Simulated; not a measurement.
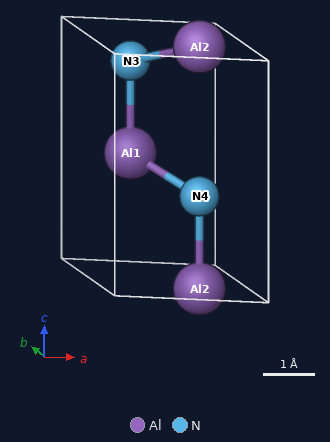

Figure 1. The structure (ball-and-stick view of the cell of the calculation, seen slightly off an axis; atoms are numbered from 1 in the order of the input). An atom can appear more than once, as a periodic image. Near neighbours in the periodic cell (some may lie outside the picture): Al has 4 N at 1.89 to 1.90 Å; N has 4 Al at 1.89 to 1.90 Å.

**Single-point calculation, with input and output: AlN**

- system: AlN (P6₃mc, 4 atoms in the cell)
- method: DFT r2SCAN, scalar-relativistic, plane waves, PAW, no spin polarisation

The structure was made by swapping elements on the sites of another compound; it need not be a known phase. It belongs to a series of runs on one base structure; here: band edges sought over the zone. Figures and captions count atoms from 1; the log counts them from 0 in places.

Input
```yaml
crystal:
  lattice:
    - [3.106758483, 0.0, 0.0]
    - [-1.5533792415, 2.6905317697, 0.0]
    - [0.0, 0.0, 4.9787322132]
  atoms:
    - { symbol: Al, position: [0.3333333333, 0.6666666667, 0.4967178934] }
    - { symbol: Al, position: [0.6666666667, 0.3333333333, 0.9967178934] }
    - { symbol: "N", position: [0.3333333333, 0.6666666667, 0.8782821066] }
    - { symbol: "N", position: [0.6666666667, 0.3333333333, 0.3782821066] }
basis:
  ecutwfc: 500
kpoints:
  mp_grid: { grid: [12, 12, 6] }
  band_path: { path: [VBM, CBM], npoints: 2 }
hamiltonian:
  xc: r2scan
scf:
  occupations: { method: gaussian, width: 0.02 }
output:
  forces: true
  stress: true
  eigenvalues: true
checkpoint:
  read: start.run
  write: ck
  compress: false
  write_wavefunctions: false
  write_every: 100000
```

Hardware: 1 thread of Intel Xeon @ 2.50GHz (Skylake/Cascade Lake), 189 GiB of memory available, shared host.

Run as:
```bash
dft run input.yaml --threads 1 --pin off --max-ram 2560MiB --backend cpu --events-out ev --progress --plain --runs-dir out
```

Log
```
Engine: dft, x86_64-unknown-linux-gnu
Pseudopotentials: kind: paw
Pseudopotential: Al, paw, valence charge 3, recommended cutoff 500 eV (meta_gga), Al.paw
Pseudopotential: N, paw, valence charge 5, recommended cutoff 500 eV (meta_gga), N.paw
Functional definition: r2SCAN
  parameter k0 = 0.174
  parameter k1 = 0.065
  parameter a1 = 4.9479
  exchange = r2scan_x(k0 = k0, k1 = k1, a1 = a1)
  correlation = r2scan_c
Crystal: 4 atoms, lattice volume = 41.616 Å³
Basis set: ecut = 500 eV, 1087 PW (Γ), exchange–correlation on 96×96×160 points (64 copies of the dense FFT grid, shifted against one another)
Bands: 12, of which v1, the nominal top of the filled ones, is band 8 counted from 1 (7 counted from 0)
Symmetry: 12 space group operations
Space group: P63mc (ITA 186), of the structure as read, at distance tolerance 3.5e-5 Å
k-points: 76 of 864 (time reversal used)
Non-local potential: Al, projectors of the file, l = 0: 2, l = 1: 2, l = 2: 1
Non-local potential: N, projectors of the file, l = 0: 2, l = 1: 2, l = 2: 1
PAW form: soft (Blöchl's): semilocal exchange-correlation on the pseudo side does not see the compensation charge
PAW frozen core: Al, regenerated for the run's functional (the file was generated under x = pbe(κ = 0.804, μ = 0.2195149727645171), c = pbe(β = 0.06672455060314922))
PAW frozen core: N, regenerated for the run's functional (the file was generated under x = pbe(κ = 0.804, μ = 0.2195149727645171), c = pbe(β = 0.06672455060314922))
PAW one-centre angular grid: Al, 302 points (default); XC on 160 Gauss nodes
PAW one-centre angular grid: N, 302 points (default); XC on 160 Gauss nodes
Initial density: read from a saved state, or passed on in memory by an earlier SCF of this step, an earlier step, the calling program or the single point that the run made first
Initial wavefunctions: pseudopotential atomic-orbital guess
Functional: x = r2scan, c = r2scan; τ floored in thin density (d = 2e-4 eV/Å³)
iter 1 solved again at ethr=5.90e-9 eV; its pass at ethr=3.10e-3 eV (dr2=9.43e-7 eV) is discarded
SCF iter   1: F=—  HF=-1856.970386 eV  |F-HF|=—  |Δ(HF+E_count)|=         —  Δρ=3.53e-7  dr2=4.79e-11  dr2_τ=8.93e-12  ethr=5.90e-9  ⟨swp⟩=3.4  Hψ=9083  notcnv=0
preconditioner: auto → none  [insulator: Δε(μ)=4.880 eV  Ē_g=14.180 eV  σ=0.020 eV  W_gap=1.00  n_scr=2 (ndim 8)  ℏωp=23.0 eV  f_vac=0.000  D(μ)=0.00/eV (n_scr^D=0)  ε∞_Penn≈3.6]
SCF iter   2: F=-1856.970386 eV  HF=-1856.970386 eV  |F-HF|=1.59e-12  |Δ(HF+E_count)|=  2.15e-10  Δρ=1.36e-7  dr2=5.44e-12  dr2_τ=2.80e-12  ethr=1.00e-12  ⟨swp⟩=4.6  Hψ=3725  notcnv=0
SCF 1 converged in 2 iterations: F = -1856.970386 eV  dr2 = 5.44e-12
  greatest PAW one-centre occupation: 0.794 electrons in one spin orbital (limit 2), on the N atom at site 3 (counted from 0), in its partial waves of l = 0
NSCF: frozen V_eff on 28 k-points
NSCF: frozen V_eff on 28 k-points
NSCF: frozen V_eff on 28 k-points
NSCF: frozen V_eff on 27 k-points
NSCF: frozen V_eff on 4 k-points
NSCF: frozen V_eff on 3 k-points
NSCF: frozen V_eff on 3 k-points
NSCF: frozen V_eff on 3 k-points
NSCF: frozen V_eff on 3 k-points
NSCF: frozen V_eff on 3 k-points
SCF converged after 2 iterations
Free energy (F): -1856.970386 eV
Harris-Foulkes:  -1856.970386 eV  (|F-HF|=1.59e-12)
Internal energy: -1856.970386 eV  (E = F + TS)
E sigma→0 (E₀):  -1856.970386 eV
Fermi energy:    9.367040 eV
--- Per-component energies (eV) ---
  E_band       = 23.136733
  E_kinetic    = 321.360582
  E_local      = -448.713618  (includes V_loc(G=0)·N_el)
  E_nonlocal   = 108.521334
  E_hartree    = 157.354580
  E_xc         = -197.822488
  E_vxc        = -238.486571  (∫ρ·V_xc dr)
  E_paw        = -1204.934833  (= ΣΔE_a)
  E_vpaw       = -47.057153  (= ΣTr[D̂ρ^β])
  E_aug_tail   = 0.000038  (compensation charges beyond the density's cutoff)
  E_vtau       = 12.803010  (kinetic-family band-sum trace: ∫τ·v_τ [+ j·A + Jᵃ·Aᵃ] dr)
  E_ewald      = -592.556634
  E_core_change = -0.179345  (= ΣΔE_core)
  E_smearing   = -0.000000  (= −TS)
  E_closure    = -0.000000  (closes the sum)
  Σ components = -1856.970386   (vs F -1856.970386, Δ=0.00e0)
--- Forces (eV/Å), atoms counted from 1 ---
  atom   1  Al     0.00000000    -0.00000000    -0.00276123
  atom   2  Al    -0.00000000     0.00000000    -0.00276123
  atom   3  N     -0.00000000     0.00000000     0.00280528
  atom   4  N      0.00000000    -0.00000000     0.00280528
  max |Σ_I F_I| component: 8.81e-5 eV/Å
--- Stress (GPa, compression-positive) ---
       -0.017798       0.000000      -0.000000
        0.000000      -0.017798       0.000000
        0.000000       0.000000       0.001340
  P = ⅓ Tr σ = -0.0114 GPa (-0.114 kbar)
--- Band table (eV; the first three rows and the last of 76) ---
  k-point 0: bands = ["-9.0533", "-6.9394", "0.8591", "6.0427", "6.0427", "6.7051", "6.7051", "6.9272", "11.8069", "14.4542", "18.5271", "18.9803"]
  k-point 1: bands = ["-8.9465", "-7.1377", "1.2282", "6.0847", "6.0847", "6.3296", "6.6584", "6.6584", "12.3008", "14.5131", "18.3437", "18.9409"]
  k-point 2: bands = ["-8.6377", "-7.6163", "2.2078", "5.0209", "6.2012", "6.2012", "6.5323", "6.5323", "13.2878", "14.5406", "18.0593", "18.9843"]
  k-point 75: bands = ["-6.5485", "-6.5485", "2.0594", "2.0594", "3.0076", "3.0076", "6.1141", "6.1141", "15.0773", "15.0773", "15.5713", "15.5713"]
```

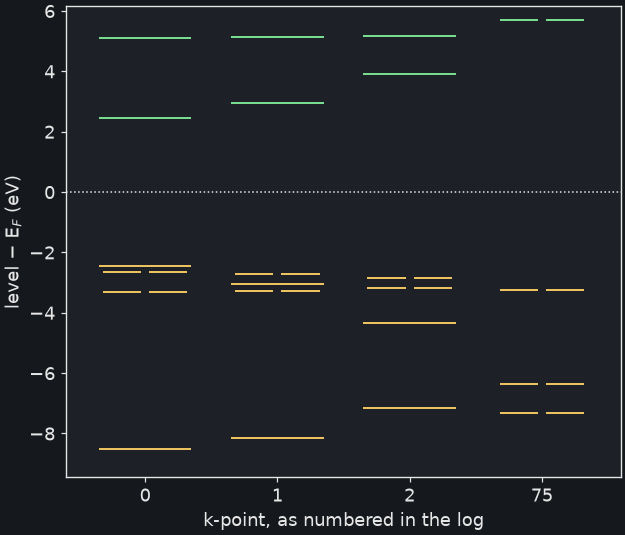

Figure 2. Kohn–Sham levels near the Fermi level (dotted) at the few k-points that the log prints; levels within 0.02 eV of each other stand side by side. Among these points the highest filled and lowest empty levels are 4.88 eV apart, which is the gap on the mesh.

Summary

```tsv
quantity	value
outcome	converged
space group (tolerance 0.01 Å)	P6₃mc (186)
electrons treated	16
free energy	−1856.9704 eV
Fermi energy	9.367 eV
gap on the k-point mesh	4.88 eV
gap on the band path	4.88 eV
pressure	−0.01 GPa
largest force (length of the vector)	0.003 eV/Å
wall time	20 s
peak memory	0.46 GiB
```
